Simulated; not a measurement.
**CH₃+ (singlet): one geometry, many settings**

What do other methods and options give for CH₃+ (singlet) at this geometry, and how long do they take?

Program: an electronic-structure code, Gaussian basis. Level of theory: the settings change from run to run. These are calculated values, not measurements.

21 further runs of the same task are left out: 8 that didn't finish, 13 set aside as unsound or not needed. Runs told in other sessions of the task aren't counted.

## 1. What is computed

The geometry is a PBE0/def2-TZVP stationary point (not a proven minimum) of the parent state, kept for this charge and spin.

4 atoms, charge 1, spin multiplicity 1.

Atoms are counted from 1 here; the program's logs count them from 0.

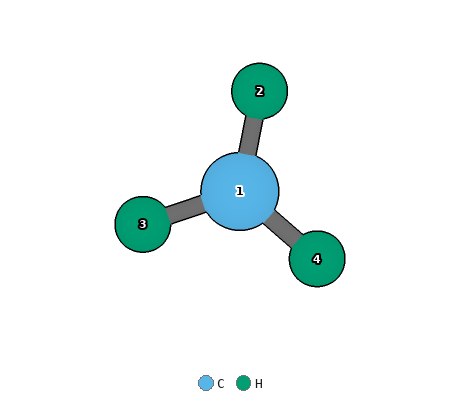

The geometry (carbon blue, hydrogen teal); atoms are numbered from 1 in the order of the file.

## 2. BCCD on UHF/STO-3G

The input, in.yaml:

```yaml
crystal:
  periodic: [false, false, false]
  atoms:
    - {symbol: C, position_ang: [0.000000, 0.000000, 0.000000]}
    - {symbol: H, position_ang: [1.079931, 0.014026, -0.000321]}
    - {symbol: H, position_ang: [-0.552113, 0.928231, -0.002734]}
    - {symbol: H, position_ang: [-0.527818, -0.942256, 0.003055]}
basis:
  gaussian: {orbitals: STO-3G}
total_charge: 1
magnetization: {spin_polarized: true, initial_magnetization: 0}
correlation: {method: bccd, electrons: outside_noble_gas, diis_vectors: 2}
accuracy: high
scf: {omitted_lower_state_checks: [cluster_reference]}
output: {forces: true}
```

The run is started by

```
$ dft run in.yaml --threads 1 --pin off --events-out ev --progress --plain --max-ram 2393MiB
```

Output (excerpt; [...] marks lines left out):

```text
Functional definition: HF
  name "HF"
  cite "Fock, Z. Phys. 61, 126 (1930) doi:10.1007/BF01340294"
  parent pbe
[...]
108 factors; integrals over basis functions are off by at most 7.4e-9 eV
[...]
mean field -1055.13236442 eV, -38.7753991979 hartree, gradient 2.7e-8 eV, S^2 0.000000; 0 other end points of the search recorded, 0 dependent functions left out
1 core orbitals not correlated: weight in the atoms' cores, before any rotation towards them, 1.000 or more for the frozen orbitals, at most 0.000 for the correlated occupied ones
reference -1055.13236442 eV, -38.7753991979 hartree; 3, 3 occupied and 4, 4 virtual orbitals, 108 factors
second order -1.08786367 eV of doubles, -0.00000000 eV of singles
cycle   1  -1.39459434 eV  change   -3.1e-1 eV  update   3.7e-2
[...]
cycle  17  -1.53714388 eV  change   4.6e-11 eV  update  2.6e-10
[...]
Total energy: -1056.66950829 eV, -38.8318881935 hartree
Atom 0 at     0.000000     0.000000     0.000000 Å, force    -0.000010    -0.000000     0.000000 eV/Å
Atom 1 at     1.079931     0.014026    -0.000321 Å, force     2.754145     0.035770    -0.000819 eV/Å
Atom 2 at    -0.552113     0.928231    -0.002734 Å, force    -1.408047     2.367253    -0.006972 eV/Å
Atom 3 at    -0.527818    -0.942256     0.003055 Å, force    -1.346088    -2.403023     0.007791 eV/Å
Dipole moment:    -0.000000    -0.000000     0.000000 e Å
Checks for a lower state left out: cluster_reference
```

It took 0.3 s on 1 thread of Arm Neoverse N1, shared host.

From the report: ⟨S²⟩ of the determinant 0.000 (pure singlet: 0.00); correlation -1.5371 eV; largest double amplitude 0.07.

## 3. MP2 on RHF/def2-SVPD

The input, in.yaml:

```yaml
crystal:
  periodic: [false, false, false]
  atoms:
    - {symbol: C, position_ang: [0.000000, 0.000000, 0.000000]}
    - {symbol: H, position_ang: [1.079931, 0.014026, -0.000321]}
    - {symbol: H, position_ang: [-0.552113, 0.928231, -0.002734]}
    - {symbol: H, position_ang: [-0.527818, -0.942256, 0.003055]}
basis:
  gaussian: {orbitals: def2-SVPD}
total_charge: 1
magnetization: {spin_polarized: false}
correlation: {method: mp2, electrons: all}
```

Same command.

Output:

```text
Functional definition: HF
  name "HF"
  cite "Fock, Z. Phys. 61, 126 (1930) doi:10.1007/BF01340294"
  parent pbe
  exchange = exact_x
  correlation = 0
439 factors; integrals over basis functions are off by at most 1.2e-3 eV
mean field evaluation 1: about -1066.3020 eV, gradient 1.3e1 eV
mean field evaluation 2: about -1066.3009 eV, gradient 1.3e1 eV
mean field evaluation 4: about -1066.7474 eV, gradient 6.1e-1 eV
mean field evaluation 8: about -1066.7488 eV, gradient 2.0e-5 eV
mean field -1066.74878592 eV, -39.2022948143 hartree, gradient 2.1e-6 eV, S^2 0.000000; 0 other end points of the search recorded, 0 dependent functions left out
reference -1066.74878592 eV, -39.2022948143 hartree; 4, 4 occupied and 40, 40 virtual orbitals, 439 factors
second order -3.07805782 eV of doubles, -0.00000000 eV of singles
Total energy: -1069.82684374 eV, -39.3154113528 hartree
```

Wall time 0.21 s (1 thread of Arm Neoverse N1, shared host).

## 4. BCCD on UHF/def2-TZVP

Changes to in.yaml since step 3:

```diff
@@ -8,5 +8,5 @@
 basis:
-  gaussian: {orbitals: def2-SVPD}
+  gaussian: {orbitals: def2-TZVP}
 total_charge: 1
-magnetization: {spin_polarized: false}
-correlation: {method: mp2, electrons: all}
+magnetization: {spin_polarized: true, initial_magnetization: 0}
+correlation: {method: bccd, electrons: all}
```

The command is unchanged.

Output (excerpt; [...] marks lines left out):

```text
Functional definition: HF
  name "HF"
  cite "Fock, Z. Phys. 61, 126 (1930) doi:10.1007/BF01340294"
  parent pbe
[...]
349 factors; integrals over basis functions are off by at most 1.4e-3 eV
[...]
mean field -1067.98186752 eV, -39.2476097273 hartree, gradient 3.0e-6 eV, S^2 0.000000; 0 other end points of the search recorded, 0 dependent functions left out
reference -1067.98186752 eV, -39.2476097273 hartree; 4, 4 occupied and 45, 45 virtual orbitals, 349 factors
second order -3.84228675 eV of doubles, -0.00000000 eV of singles
cycle   1  -4.33135046 eV  change   -4.9e-1 eV  update   3.9e-2
[...]
cycle   7  -4.48189659 eV  change   -5.5e-6 eV  update   6.0e-6
Total energy: -1072.46376411 eV, -39.4123163891 hartree
```

It took 1.4 s on 1 thread of Arm Neoverse N1, shared host.

From the report: ⟨S²⟩ of the determinant 0.000 (pure singlet: 0.00); correlation -4.4819 eV; largest double amplitude 0.05.

## 5. BCCD(T) on RHF/x2c-TZVPPall

Changes to in.yaml since step 4:

```diff
@@ -8,5 +8,6 @@
 basis:
-  gaussian: {orbitals: def2-TZVP}
+  gaussian: {orbitals: x2c-TZVPPall}
 total_charge: 1
-magnetization: {spin_polarized: true, initial_magnetization: 0}
-correlation: {method: bccd, electrons: all}
+magnetization: {spin_polarized: false}
+correlation: {method: bccd_t, electrons: valence}
+output: {forces: true}
```

Same command.

Output (excerpt; [...] marks lines left out):

```text
Functional definition: HF
  name "HF"
  cite "Fock, Z. Phys. 61, 126 (1930) doi:10.1007/BF01340294"
  parent pbe
[...]
412 factors; integrals over basis functions are off by at most 1.2e-3 eV
[...]
mean field -1068.41173643 eV, -39.2634071183 hartree, gradient 2.5e-6 eV, S^2 0.000000; 0 other end points of the search recorded, 0 dependent functions left out
1 core orbitals not correlated: weight in the atoms' cores, before any rotation towards them, 1.000 or more for the frozen orbitals, at most 0.000 for the correlated occupied ones
reference -1068.41173643 eV, -39.2634071183 hartree; 3, 3 occupied and 69, 69 virtual orbitals, 412 factors
second order -3.56237857 eV of doubles, -0.00000000 eV of singles
cycle   1  -4.00804303 eV  change   -4.5e-1 eV  update   3.8e-2
[...]
cycle   8  -4.15558150 eV  change    4.8e-7 eV  update   2.5e-6
perturbative correction -0.08140837 eV, -0.0029917024 hartree
[...]
Total energy: -1072.64872630 eV, -39.4191136240 hartree
Relativity: scalar
Atom 0 at     0.000000     0.000000     0.000000 Å, force    -0.000007    -0.000000     0.000000 eV/Å
Atom 1 at     1.079931     0.014026    -0.000321 Å, force     0.350418     0.004551    -0.000104 eV/Å
Atom 2 at    -0.552113     0.928231    -0.002734 Å, force    -0.179147     0.301186    -0.000887 eV/Å
Atom 3 at    -0.527818    -0.942256     0.003055 Å, force    -0.171264    -0.305737     0.000991 eV/Å
Dipole moment:    -0.000000    -0.000000    -0.000000 e Å
```

It took 5.5 s on 1 thread of Arm Neoverse N1, shared host; peak memory 0.26 GiB.

From the report: correlation -4.2370 eV; largest double amplitude 0.05.

## 6. CCSD/6-31G

Changes to in.yaml since step 5:

```diff
@@ -8,6 +8,7 @@
 basis:
-  gaussian: {orbitals: x2c-TZVPPall}
+  gaussian: {orbitals: 6-31G}
 total_charge: 1
-magnetization: {spin_polarized: false}
-correlation: {method: bccd_t, electrons: valence}
+magnetization: {spin_polarized: true, initial_magnetization: 0}
+hamiltonian: {xc: {name: B3LYP}, pseudopotentials: {relativity: scalar}}
+correlation: {method: ccsd, electrons: valence, diis_vectors: 12}
 output: {forces: true}
```

Same command.

Output (excerpt; [...] marks lines left out):

```text
Functional definition: B3LYP
  name "B3LYP"
  cite "Stephens, Devlin, Chabalowski & Frisch, J. Phys. Chem. 98, 11623 (1994) doi:10.1021/j100096a001"
  cite "Becke, Phys. Rev. A 38, 3098 (1988) doi:10.1103/PhysRevA.38.3098"
  cite "Lee, Yang & Parr, Phys. Rev. B 37, 785 (1988) doi:10.1103/PhysRevB.37.785"
  cite "Vosko, Wilk & Nusair, Can. J. Phys. 58, 1200 (1980) doi:10.1139/p80-159"
[...]
223 factors; integrals over basis functions are off by at most 2.9e-4 eV
[...]
mean field -1074.47338504 eV, -39.4861685959 hartree, gradient 9.6e-6 eV, S^2 0.000000; 0 other end points of the search recorded, 0 dependent functions left out
1 core orbitals not correlated: weight in the atoms' cores, before any rotation towards them, 1.000 or more for the frozen orbitals, at most 0.000 for the correlated occupied ones
reference -1067.47542258 eV, -39.2289982189 hartree; 3, 3 occupied and 11, 11 virtual orbitals, 223 factors
second order -1.76807605 eV of doubles, -0.02312214 eV of singles
cycle   1  -2.13103856 eV  change   -3.4e-1 eV  update   3.5e-2
[...]
cycle   8  -2.25671709 eV  change    1.7e-6 eV  update   1.4e-6
[...]
Total energy: -1069.73213967 eV, -39.3119310423 hartree
Relativity: scalar
Atom 0 at     0.000000     0.000000     0.000000 Å, force    -0.000007    -0.000000     0.000000 eV/Å
Atom 1 at     1.079931     0.014026    -0.000321 Å, force     0.629114     0.008171    -0.000187 eV/Å
Atom 2 at    -0.552113     0.928231    -0.002734 Å, force    -0.321630     0.540732    -0.001593 eV/Å
Atom 3 at    -0.527818    -0.942256     0.003055 Å, force    -0.307477    -0.548903     0.001780 eV/Å
Dipole moment:    -0.000000    -0.000000     0.000000 e Å
```

Run time: 1.1 s. Hardware: 1 thread of Arm Neoverse N1, shared host.

From the report: ⟨S²⟩ of the determinant 0.000 (pure singlet: 0.00); correlation -2.2567 eV; T1 0.007; largest double amplitude 0.06. The orbitals are Kohn-Sham ones, so correlation energy and T1 don't compare with those on Hartree-Fock orbitals.

## 7. BCCD(T)/cc-pVTZ

The input, in.yaml:

```yaml
crystal:
  periodic: [false, false, false]
  atoms:
    - {symbol: C, position_ang: [0.000000, 0.000000, 0.000000]}
    - {symbol: H, position_ang: [1.079931, 0.014026, -0.000321]}
    - {symbol: H, position_ang: [-0.552113, 0.928231, -0.002734]}
    - {symbol: H, position_ang: [-0.527818, -0.942256, 0.003055]}
basis:
  gaussian: {orbitals: cc-pVTZ}
total_charge: 1
magnetization: {spin_polarized: false}
hamiltonian: {xc: {name: r2SCAN}}
correlation: {method: bccd_t, electrons: outside_noble_gas}
output: {forces: true}
```

The command is unchanged.

Output (excerpt; [...] marks lines left out):

```text
Functional definition: r2SCAN
  name "r2SCAN"
  cite "Furness, Kaplan, Ning, Perdew & Sun, J. Phys. Chem. Lett. 11, 8208 (2020) doi:10.1021/acs.jpclett.0c02405"
  cite "Furness, Kaplan, Ning, Perdew & Sun, J. Phys. Chem. Lett. 11, 9248 (2020) doi:10.1021/acs.jpclett.0c03077"
  parent r2scan
[...]
394 factors; integrals over basis functions are off by at most 1.5e-3 eV
[...]
mean field -1073.67051279 eV, -39.4566635852 hartree, gradient 1.4e-6 eV, S^2 0.000000; 0 other end points of the search recorded, 0 dependent functions left out
1 core orbitals not correlated: weight in the atoms' cores, before any rotation towards them, 1.000 or more for the frozen orbitals, at most 0.000 for the correlated occupied ones
reference -1067.87667621 eV, -39.2437440178 hartree; 3, 3 occupied and 68, 68 virtual orbitals, 394 factors
second order -3.64246355 eV of doubles, -0.07772797 eV of singles
cycle   1  -4.12166319 eV  change   -4.0e-1 eV  update   3.7e-2
[...]
cycle   8  -4.26568216 eV  change    1.7e-6 eV  update   2.6e-6
perturbative correction -0.08327650 eV, -0.0030603549 hartree
[...]
Total energy: -1072.22563487 eV, -39.4035653007 hartree
Atom 0 at     0.000000     0.000000     0.000000 Å, force    -0.000008    -0.000000     0.000000 eV/Å
Atom 1 at     1.079931     0.014026    -0.000321 Å, force     0.369997     0.004805    -0.000110 eV/Å
Atom 2 at    -0.552113     0.928231    -0.002734 Å, force    -0.189156     0.318013    -0.000937 eV/Å
Atom 3 at    -0.527818    -0.942256     0.003055 Å, force    -0.180833    -0.322818     0.001047 eV/Å
Dipole moment:    -0.000000    -0.000000     0.000000 e Å
```

Run time: 7.5 s. Hardware: 1 thread of Arm Neoverse N1, shared host; peak memory 0.25 GiB.

From the report: correlation -4.3490 eV; largest double amplitude 0.05.

## 8. The runs in one table

Where basis and cores are those of an earlier RCCSDT(Q)/cc-pVTZ run (-1072.2547 eV), and the records show the same count of frozen orbitals and kind of state, the miss against it is given; a blank cell means that this couldn't be shown.

| level | correlated | functions | energy (eV) | from RCCSDT(Q) (meV) | time |
| --- | --- | --- | --- | --- | --- |
| BCCD on UHF/STO-3G | outside noble gas | 8 | -1056.6695 |  | 0.3 s |
| MP2 on RHF/def2-SVPD | all | 44 | -1069.8268 |  | 0.21 s |
| BCCD on UHF/def2-TZVP | all | 49 | -1072.4638 |  | 1.4 s |
| BCCD(T) on RHF/x2c-TZVPPall | valence | 73 | -1072.6487 |  | 5.5 s |
| CCSD/6-31G (on B3LYP orbitals, relativity set) | valence | 15 | -1069.7321 |  | 1.1 s |
| BCCD(T)/cc-pVTZ (on r2SCAN orbitals) | outside noble gas | 72 | -1072.2256 | 29.1 | 7.5 s |

## 9. Results

```
quantity                                        value
    runs                                            6
quickest                 MP2 on RHF/def2-SVPD, 0.21 s
 slowest  BCCD(T)/cc-pVTZ (on r2SCAN orbitals), 7.5 s
```

Total energies in different bases, with other cores or another treatment of relativity can't be set against each other. BCCD(T)/cc-pVTZ (on r2SCAN orbitals) took 36 times as long as MP2 on RHF/def2-SVPD; the jobs differ in more than the method. Cores frozen from Kohn-Sham orbitals shift the total energy.
